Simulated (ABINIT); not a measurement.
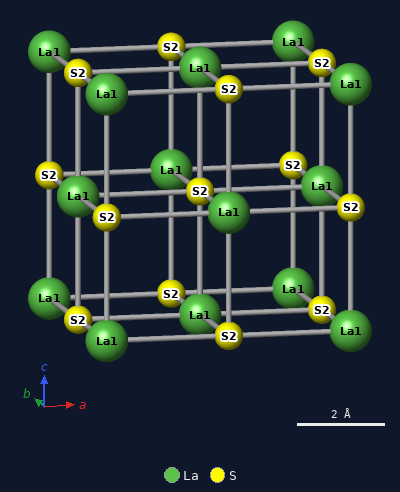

The structure as given in the input (ball-and-stick view of the cell 4 times as large as that of the calculation, set on its symmetry axes, seen slightly off an axis; atoms are numbered from 1 in the order of the input). An atom can appear more than once, as a periodic image. Near neighbours in the periodic cell (some may lie outside the picture): La has 6 S at 2.89 Å; S has 6 La at 2.89 Å.

# LaS: phonons q calculation (part 1 of 2)

System: LaS (Fm-3m, 2 atoms in the cell).
Method: Kohn-Sham DFT of a periodic cell, LDA, JTH PAW LDA v2.0, no spin polarisation (ABINIT 10.8.3).

The structure derives from an entry of the Crystallography Open Database.

Input
```
ndtset 2

pp_dirpath "./"
pseudos "La.LDA_PW-JTH.xml, S.LDA_PW-JTH.xml"

acell 3*1.0 Angstrom
rprim
     0.0000000000     2.8863046000     2.8863046000
     2.8863046000     0.0000000000     2.8863046000
     2.8863046000     2.8863046000     0.0000000000
ntypat 2
znucl 57 16
natom 2
typat 1 2
chkprim 0
chksymtnons 0
tolsym 1.0e-6
xred
            0.0            0.0            0.0
            1/2            1/2            1/2

ecut 20.0
pawecutdg 40.0
ecutsm 0.5

ngkpt 4 4 4
nshiftk 4
shiftk
     0.5000000000     0.5000000000     0.5000000000
     0.5000000000     0.0000000000     0.0000000000
     0.0000000000     0.5000000000     0.0000000000
     0.0000000000     0.0000000000     0.5000000000

ixc 7

nband 20
occopt 3
tsmear 0.00183747

nstep 80

prteig 0
prtebands 0
prtwf 0
prtden 0
prtpot 0

kptopt1 1
tolvrs1 1.0e-11
prtwf1 1
tolwfr1 1.0e-14
nbdbuf1 4
nline1 6

rfphon2 1
rfatpol2 1 2
rfdir2 1 1 1
getwfk2 1
kptopt2 3
nqpt2 1
qpt2 1/2 1/4 3/4
tolvrs2 1.0e-8
```

Run as:
```bash
abinit run.abi > log 2>&1
```

The program's output
```
.Version 10.8.3 of ABINIT
 DATASET    1 : space group Fm -3 m (#225); Bravais cF (face-center cubic)
================================================================================
 Values of the parameters that define the memory need for DATASET  1.
     intxc =       0    ionmov =       0      iscf =      17    lmnmax =      32
     lnmax =       8     mgfft =      32  mpssoang =       4    mqgrid =    3001
     natom =       2  nloc_mem =       2    nspden =       1   nspinor =       1
    nsppol =       1      nsym =      48    n1xccc =       1    ntypat =       2
    occopt =       3   xclevel =       1
       mpw =        1399          nfft =       32768          nkpt =          10
 PAW method is used; the additional fine FFT grid is defined by:
   mgfftf=        45    nfftf =     91125
================================================================================
================================================================================

 DATASET    2 : space group Fm -3 m (#225); Bravais cF (face-center cubic)
================================================================================
 Values of the parameters that define the memory need for DATASET  2 (RF).
     intxc =       0      iscf =       7    lmnmax =      32     lnmax =       8
     mgfft =      36  mpssoang =       4    mqgrid =    3001     natom =       2
  nloc_mem =       2    nspden =       1   nspinor =       1    nsppol =       1
      nsym =      48    n1xccc =       1    ntypat =       2    occopt =       3
   xclevel =       1
      nfft =       46656          nkpt =         256
================================================================================
================================================================================

--------------------------------------------------------------------------------
------------- Echo of variables that govern the present computation ------------
--------------------------------------------------------------------------------
 -outvars: echo values of preprocessed input variables --------
            acell      1.8897261259E+00  1.8897261259E+00  1.8897261259E+00 Bohr
              amu      1.38905500E+02  3.20660000E+01
          chkprim           0
      chksymtnons           0
             ecut      2.00000000E+01 Hartree
           ecutsm      5.00000000E-01 Hartree
           getwfk1          0
           getwfk2          1
             iscf1         17
             iscf2          7
              ixc           7
           jdtset        1    2
                       outvar_i_n : Printing only first  50 k-points.
           kptopt1          1
           kptopt2          3
         kptrlatt        4   -4    4     -4    4    4     -4   -4    4
          kptrlen      4.36346017E+01
            natom           2
            nband1         20
            nband2         20
           nbdbuf1          4
           nbdbuf2          2
           ndtset           2
            ngfft1         32      32      32
            ngfft2         36      36      36
          ngfftdg1         45      45      45
          ngfftdg2         48      48      48
             nkpt1         10
             nkpt2        256
            nline1          6
            nline2          4
             nqpt1          0
             nqpt2          1
            nstep          80
             nsym          48
           ntypat           2
                       prtocc : prtvol=0, do not print more k-points.
           occopt           3
        optdriver1          0
        optdriver2          1
        pawecutdg      4.00000000E+01 Hartree
           prtden           0
        prtebands           0
           prteig           0
            prtwf1          1
            prtwf2          0
              qpt1     0.00000000E+00  0.00000000E+00  0.00000000E+00
              qpt2     5.00000000E-01  2.50000000E-01  7.50000000E-01
           rfphon1          0
           rfphon2          1
            rprim      0.0000000000E+00  2.8863046000E+00  2.8863046000E+00
                       2.8863046000E+00  0.0000000000E+00  2.8863046000E+00
                       2.8863046000E+00  2.8863046000E+00  0.0000000000E+00
           shiftk      5.00000000E-01  5.00000000E-01  5.00000000E-01
          spgroup         225
           tolsym      1.00000000E-06
           tolvrs1     1.00000000E-11
           tolvrs2     1.00000000E-08
           tolwfr1     1.00000000E-14
           tolwfr2     0.00000000E+00
           tsmear      1.83747000E-03 Hartree
            typat      1  2
           useylm           1
                       outvars : Printing only first  50 k-points.
           xangst      0.0000000000E+00  0.0000000000E+00  0.0000000000E+00
                       2.8863046000E+00  2.8863046000E+00  2.8863046000E+00
            xcart      0.0000000000E+00  0.0000000000E+00  0.0000000000E+00
                       5.4543252099E+00  5.4543252099E+00  5.4543252099E+00
             xred      0.0000000000E+00  0.0000000000E+00  0.0000000000E+00
                       5.0000000000E-01  5.0000000000E-01  5.0000000000E-01
            znucl       57.00000   16.00000

================================================================================

 chkinp: Checking input parameters for consistency, jdtset=   1.

 chkinp: Checking input parameters for consistency, jdtset=   2.

================================================================================
== DATASET  1 ==================================================================

--- !DatasetInfo
iteration_state: {dtset: 1, }
dimensions: {natom: 2, nkpt: 10, mband: 20, nsppol: 1, nspinor: 1, nspden: 1, mpw: 1399, }
cutoff_energies: {ecut:  20.0, pawecutdg:  40.0, }
electrons: {nelect:   1.70000000E+01, charge:   0.00000000E+00, occopt:   3.00000000E+00, tsmear:   1.83747000E-03, }
meta: {optdriver: 0, ionmov: 0, optcell: 0, iscf: 17, paral_kgb: 0, }
...

 Exchange-correlation functional for the present dataset will be:
  LDA: Perdew-Wang 92 LSD fit to Ceperley-Alder data - ixc=7
  J.P.Perdew and Y.Wang, PRB 45, 13244 (1992)

 Real(R)+Recip(G) space primitive vectors, cartesian coordinates (Bohr,Bohr^-1):
 R(1)=  0.0000000  5.4543252  5.4543252  G(1)= -0.0916704  0.0916704  0.0916704
 R(2)=  5.4543252  0.0000000  5.4543252  G(2)=  0.0916704 -0.0916704  0.0916704
 R(3)=  5.4543252  5.4543252  0.0000000  G(3)=  0.0916704  0.0916704 -0.0916704
 Unit cell volume ucvol=  3.2452868E+02 bohr^3
 Angles (23,13,12)=  6.00000000E+01  6.00000000E+01  6.00000000E+01 degrees

 Coarse grid specifications (used for wave-functions):

 getcut: wavevector=  0.0000  0.0000  0.0000  ngfft=  32  32  32
         ecut(hartree)=     20.000   => boxcut(ratio)=   2.06070

 Fine grid specifications (used for densities):

 getcut: wavevector=  0.0000  0.0000  0.0000  ngfft=  45  45  45
         ecut(hartree)=     40.000   => boxcut(ratio)=   2.00356

--- Pseudopotential description ------------------------------------------------
- pspini: atom type   1  psp file is ./La.LDA_PW-JTH.xml
 Pseudopotential format is: paw10
 basis_size (lnmax)=  8 (lmn_size= 32), orbitals=   0   0   1   1   2   2   3   3
 Spheres core radius: rc_sph= 2.51647158
 Shapefunction is SIN type: shapef(r)=[sin(pi*r/rshp)/(pi*r/rshp)]**2
 Radius for shape functions =  1.95079210
 Compensation charge density is not taken into account in XC energy/potential

- pspini: atom type   2  psp file is ./S.LDA_PW-JTH.xml
 Pseudopotential format is: paw10
 basis_size (lnmax)=  4 (lmn_size=  8), orbitals=   0   0   1   1
 Spheres core radius: rc_sph= 1.90380259
 Shapefunction is SIN type: shapef(r)=[sin(pi*r/rshp)/(pi*r/rshp)]**2
 Radius for shape functions =  1.40128485
 Compensation charge density is not taken into account in XC energy/potential

   1.13360276E+03                                ecore*ucvol(ha*bohr**3)
--------------------------------------------------------------------------------

================================================================================

--- !BeginCycle
iteration_state: {dtset: 1, }
solver: {iscf: 17, nstep: 80, nline: 6, wfoptalg: 10, }
tolerances: {tolwfr: 1.00E-14, tolvrs: 1.00E-11, }
...

     iter   Etot(hartree)      deltaE(h)  residm     nres2
 ETOT  1  -42.571845633808    -4.257E+01 2.748E-01 1.367E+00
 ETOT  2  -42.718628687129    -1.468E-01 9.279E-06 3.917E-01
 ETOT  3  -42.717674573732     9.541E-04 3.514E-04 6.904E-02
 ETOT  4  -42.717505328547     1.692E-04 4.413E-05 2.389E-03
 ETOT  5  -42.717508517429    -3.189E-06 1.090E-06 1.584E-04
 ETOT  6  -42.717508658812    -1.414E-07 1.841E-08 5.064E-06
 ETOT  7  -42.717508669418    -1.061E-08 5.783E-10 5.844E-07
 ETOT  8  -42.717508671399    -1.981E-09 4.516E-12 6.256E-08
 ETOT  9  -42.717508671232     1.670E-10 1.673E-10 3.395E-09
 ETOT 10  -42.717508671250    -1.782E-11 4.125E-12 1.874E-10
 ETOT 11  -42.717508671250    -8.527E-14 6.518E-13 2.921E-11
 ETOT 12  -42.717508671250    -7.105E-14 3.803E-14 1.973E-12
 ETOT 13  -42.717508671250     2.629E-13 9.969E-15 1.346E-13

 At SCF step   13  max residual=  9.97E-15 < tolwfr=  1.00E-14 AND nres2   =  1.35E-13 < tolvrs=  1.00E-11 =>converged.

 Cartesian components of stress tensor (hartree/bohr^3)
  sigma(1 1)= -8.67935435E-06  sigma(3 2)=  0.00000000E+00
  sigma(2 2)= -8.67935435E-06  sigma(3 1)=  0.00000000E+00
  sigma(3 3)= -8.67935435E-06  sigma(2 1)=  0.00000000E+00

--- !ResultsGS
iteration_state: {dtset: 1, }
comment   : Summary of ground state results
lattice_vectors:
- [  0.0000000,   5.4543252,   5.4543252, ]
- [  5.4543252,   0.0000000,   5.4543252, ]
- [  5.4543252,   5.4543252,   0.0000000, ]
lattice_lengths: [   7.71358,    7.71358,    7.71358, ]
lattice_angles: [ 60.000,  60.000,  60.000, ] # degrees, (23, 13, 12)
lattice_volume:   3.2452868E+02
convergence: {deltae:  2.629E-13, res2:  1.346E-13, residm:  9.969E-15, diffor: null, }
etotal    :  -4.27175087E+01
entropy   :   0.00000000E+00
fermie    :   2.39993052E-01
cartesian_stress_tensor: # hartree/bohr^3
- [ -8.67935435E-06,   0.00000000E+00,   0.00000000E+00, ]
- [  0.00000000E+00,  -8.67935435E-06,   0.00000000E+00, ]
- [  0.00000000E+00,   0.00000000E+00,  -8.67935435E-06, ]
pressure_GPa:   2.5536E-01
xred      :
- [  0.0000E+00,   0.0000E+00,   0.0000E+00, La]
- [  5.0000E-01,   5.0000E-01,   5.0000E-01,  S]
cartesian_forces: # hartree/bohr
- [ -0.00000000E+00,  -0.00000000E+00,  -0.00000000E+00, ]
- [ -0.00000000E+00,  -0.00000000E+00,  -0.00000000E+00, ]
force_length_stats: {min:   0.00000000E+00, max:   0.00000000E+00, mean:   0.00000000E+00, }
...

 Integrated electronic density in atomic spheres:
 ------------------------------------------------
 Atom  Sphere_radius  Integrated_density
    1        2.51647          7.98162292
    2        1.90380          3.62585939

================================================================================

 ----iterations are completed or convergence reached----

 Mean square residual over all n,k,spin=   39.539E-16; max=  99.694E-16
 reduced coordinates (array xred) for    2 atoms
       0.000000000000      0.000000000000      0.000000000000
       0.500000000000      0.500000000000      0.500000000000
 rms dE/dt=  0.0000E+00; max dE/dt=  0.0000E+00; dE/dt below (all hartree)
    1       0.000000000000      0.000000000000      0.000000000000
    2       0.000000000000      0.000000000000      0.000000000000

 cartesian coordinates (angstrom) at end:
    1      0.00000000000000     0.00000000000000     0.00000000000000
    2      2.88630460000000     2.88630460000000     2.88630460000000

 cartesian forces (hartree/bohr) at end:
    1     -0.00000000000000    -0.00000000000000    -0.00000000000000
    2     -0.00000000000000    -0.00000000000000    -0.00000000000000
 frms,max,avg= 0.0000000E+00 0.0000000E+00   0.000E+00  0.000E+00  0.000E+00 h/b

 cartesian forces (eV/Angstrom) at end:
    1     -0.00000000000000    -0.00000000000000    -0.00000000000000
    2     -0.00000000000000    -0.00000000000000    -0.00000000000000
 frms,max,avg= 0.0000000E+00 0.0000000E+00   0.000E+00  0.000E+00  0.000E+00 e/A
 length scales=  1.889726125908  1.889726125908  1.889726125908 bohr
              =  1.000000000000  1.000000000000  1.000000000000 angstroms
 Fermi (or HOMO) energy (hartree) =   0.23999   Average Vxc (hartree)=  -0.40115
 Eigenvalues (hartree) for nkpt=  10  k points:
 kpt#   1, nband= 20, wtk=  0.09375, kpt= -0.1250 -0.2500  0.0000 (reduced coord)
  -0.96735   -0.38605   -0.36382   -0.36297   -0.23938    0.06283    0.10339    0.10724
   0.22315    0.28260    0.28623    0.30160    0.30646    0.31269    0.32326    0.32843
   0.33422    0.34476    0.35745    0.35850
      occupation numbers for kpt#   1
   2.00000    2.00000    2.00000    2.00000    2.00000    2.00000    2.00000    2.00000
   1.99979    0.00000    0.00000    0.00000    0.00000    0.00000    0.00000    0.00000
   0.00000    0.00000    0.00000    0.00000
 prteigrs : prtvol=0 or 1, do not print more k-points.
```
